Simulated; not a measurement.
# Foreign atoms in Si₃N₄: formation energies and levels

Foreign atoms in Si₃N₄ (P6₃/m): P on an N site (P_N); I on an N site (I_N); Cl on an N site (Cl_N); Se on an N site (Se_N); C on an N site (C_N). All were run with PBEsol. Each line is the lowest formation energy of one defect, its slope the charge, its dots the transition levels. Chemical potentials are those of the pure elements.

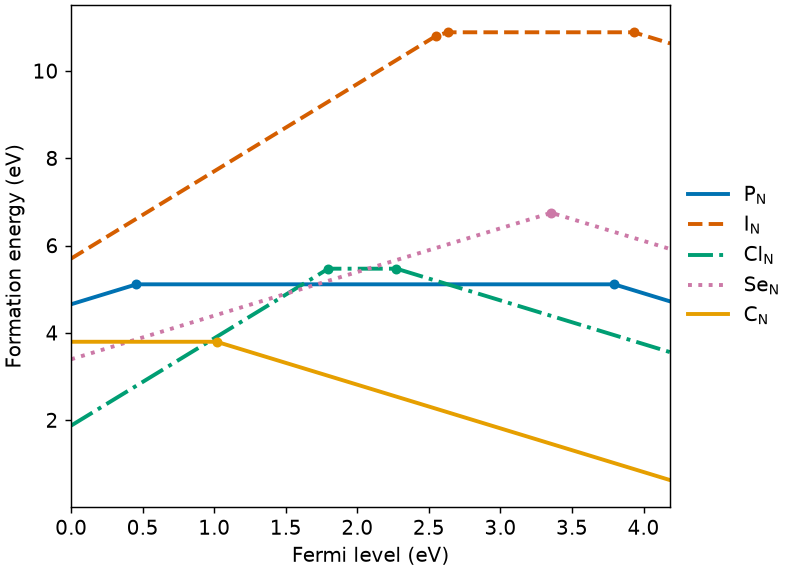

C_N is an acceptor with its level in the gap, 1.02 eV above the valence edge. P_N, I_N, Cl_N and Se_N can act either way, depending on the Fermi level.

| defect | charge states | transition levels above the valence edge (eV) |
| --- | --- | --- |
| P_N | +1 to −1 | +1/0 at 0.46 and 0/−1 at 3.79 |
| I_N | +2 to −1 | +2/+1 at 2.55, +1/0 at 2.63 and 0/−1 at 3.93 |
| Cl_N | +2 to −1 | +2/0 at 1.80 and 0/−1 at 2.27 |
| Se_N | +1 to −1 | +1/−1 at 3.36 |
| C_N | 0 to −1 | 0/−1 at 1.02 |

Charged states carry finite-size corrections of up to 1.38 eV. The gap of 4.19 eV is that of PBEsol, which is as a rule too small; with a hybrid functional levels can move by an eV or more too. Compounds of the foreign elements can set lower chemical potentials, which raises each defect's energy by an amount of its own and leaves its levels alone; so compare slopes and levels rather than heights.

Unless a measurement is named, the values are calculated.

Measured cost of this study's runs, whether or not they are used above, on shared hosts:

| run | level | formula | atoms | charge | k-mesh | cutoff | hardware | runs | wall time |
| --- | --- | --- | --- | --- | --- | --- | --- | --- | --- |
| relaxation of atoms | PBEsol, spin-polarised | Si54PN71 | 126 | -1 to +1 | 1×1×1 | 420 eV | 4 threads of Arm Neoverse V2 | 2 | 9.8 min each |
| relaxation of atoms | PBEsol | Si54PN71; Si3N4 | 42 to 126 | 0 | 1×1×1 to 1×1×3 | 420 eV | 4 threads of Arm Neoverse V2 | 2 | 11 s to 4.6 min each |
| SCF and bands | PBEsol | Si3N4 | 14 | 0 | 4×4×9 | 420 eV | 4 threads of Arm Neoverse V2 | 2 | 12 s each |
| SCF and fields at the nuclei, from a saved state | PBEsol, spin-polarised | Si54PN71 | 126 | -1 to +1 | 2×2×2 | 420 eV | 4 threads of Arm Neoverse V2 | 2 | 7.6 to 8 min each |
| SCF, from a saved state | PBEsol | Si54PN71 | 126 | 0 | 2×2×2 | 420 eV | 4 threads of Arm Neoverse V2 | 3 | 3 to 3.3 min each |
| SCF | PBEsol | Si3N4 | 42 | 0 | 2×2×6 | 420 eV | 4 threads of Arm Neoverse V2 | 1 | 17 s |
| place-levels (post-processing) | PBEsol | Si54PN71 | 126 | 0 | – | – | 4 threads of Arm Neoverse V2 | 1 | 0.44 s |
| relaxation of atoms | PBEsol, spin-polarised | Si54IN71; Si54SeN71 | 126 | -1 to +1 | 1×1×1 | 420 eV | 4 threads of Arm Neoverse V1 | 3 | 12 to 16 min each |
| relaxation of atoms | PBEsol | Si54IN71; Si3N4; Si54SeN71 | 42 to 126 | -1 to +2 | 1×1×1 to 1×1×3 | 420 eV | 4 threads of Arm Neoverse V1 | 6 | 11 s to 10 min each |
| SCF and bands | PBEsol | Si3N4 | 14 | 0 | 4×4×9 | 420 eV | 4 threads of Arm Neoverse V1 | 4 | 11 to 13 s each |
| SCF and fields at the nuclei, from a saved state | PBEsol, spin-polarised | Si54IN71; Si54SeN71 | 126 | -1 to +1 | 2×2×2 | 420 eV | 4 threads of Arm Neoverse V1 | 3 | 8 to 8.4 min each |
| SCF, from a saved state | PBEsol | Si54IN71; Si54SeN71 | 126 | -1 to +2 | 2×2×2 | 420 eV | 4 threads of Arm Neoverse V1 | 7 | 3.3 to 6.4 min each |
| SCF | PBEsol | Si3N4 | 42 | 0 | 2×2×6 | 420 eV | 4 threads of Arm Neoverse V1 | 2 | 17 to 19 s each |
| place-levels (post-processing) | PBEsol | Si54IN71; Si54SeN71 | 126 | 0 | – | – | 4 threads of Arm Neoverse V1 | 2 | 0.54 to 0.71 s each |
| relaxation of atoms | PBEsol, spin-polarised | Si54N71Cl | 126 | -1 to +1 | 1×1×1 | 420 eV | 4 threads of Intel Xeon Platinum 8124M at 3.00GHz (Skylake/Cascade Lake) | 2 | 10 to 17 min each |
| relaxation of atoms | PBEsol | Si54N71Cl; Si3N4 | 42 to 126 | 0 to +2 | 1×1×1 to 1×1×3 | 420 eV | 4 threads of Intel Xeon Platinum 8124M at 3.00GHz (Skylake/Cascade Lake) | 3 | 9.9 s to 6.4 min each |
| SCF and bands | PBEsol | Si3N4 | 14 | 0 | 4×4×9 | 420 eV | 4 threads of Intel Xeon Platinum 8124M at 3.00GHz (Skylake/Cascade Lake) | 2 | 11 s each |
| SCF and fields at the nuclei, from a saved state | PBEsol, spin-polarised | Si54N71Cl | 126 | -1 to +1 | 2×2×2 | 420 eV | 4 threads of Intel Xeon Platinum 8124M at 3.00GHz (Skylake/Cascade Lake) | 2 | 4.2 to 4.6 min each |
| SCF, from a saved state | PBEsol | Si54N71Cl | 126 | 0 to +2 | 2×2×2 | 420 eV | 4 threads of Intel Xeon Platinum 8124M at 3.00GHz (Skylake/Cascade Lake) | 5 | 1.8 to 2 min each |
| SCF | PBEsol | Si3N4 | 42 | 0 | 2×2×6 | 420 eV | 4 threads of Intel Xeon Platinum 8124M at 3.00GHz (Skylake/Cascade Lake) | 1 | 12 s |
| place-levels (post-processing) | PBEsol | Si54N71Cl | 126 | 0 | – | – | 4 threads of Intel Xeon Platinum 8124M at 3.00GHz (Skylake/Cascade Lake) | 1 | 1 s |
| SCF, from a saved state | PBEsol, spin-polarised | Si54SeN71 | 126 | 0 | 2×2×2 | 420 eV | 4 threads of Arm Neoverse V1 | 2 | 8.9 to 9.1 min each |
| relaxation of atoms | PBEsol | Si54CN71; Si3N4 | 42 to 126 | -1 to +1 | 1×1×1 to 1×1×3 | 420 eV | 8 threads of Arm Neoverse V2 | 3 | 7.3 s to 1.9 min each |
| relaxation of atoms | PBEsol, spin-polarised | Si54CN71 | 126 | 0 to +1 | 1×1×1 | 420 eV | 8 threads of Arm Neoverse V2 | 2 | 3.4 to 3.6 min each |
| SCF and bands | PBEsol | Si3N4 | 14 | 0 | 4×4×9 | 420 eV | 8 threads of Arm Neoverse V2 | 2 | 7.3 to 7.8 s each |
| SCF, from a saved state | PBEsol | Si54CN71 | 126 | -1 to +1 | 2×2×2 | 420 eV | 8 threads of Arm Neoverse V2 | 2 | 1.9 to 2.3 min each |
| SCF, from a saved state | PBEsol, spin-polarised | Si54CN71 | 126 | 0 | 2×2×2 | 420 eV | 8 threads of Arm Neoverse V2 | 3 | 4.4 to 5.1 min each |
| SCF and fields at the nuclei, from a saved state | PBEsol, spin-polarised | Si54CN71 | 126 | 0 to +1 | 2×2×2 | 420 eV | 8 threads of Arm Neoverse V2 | 2 | 5.1 to 5.4 min each |
| SCF | PBEsol | Si3N4 | 42 | 0 | 2×2×6 | 420 eV | 8 threads of Arm Neoverse V2 | 1 | 11 s |
| place-levels (post-processing) | PBEsol | Si54CN71 | 126 | 0 | – | – | 8 threads of Arm Neoverse V2 | 1 | 0.62 s |

Each time is that of one step. Some steps read the files of earlier runs, which need not all be listed here.
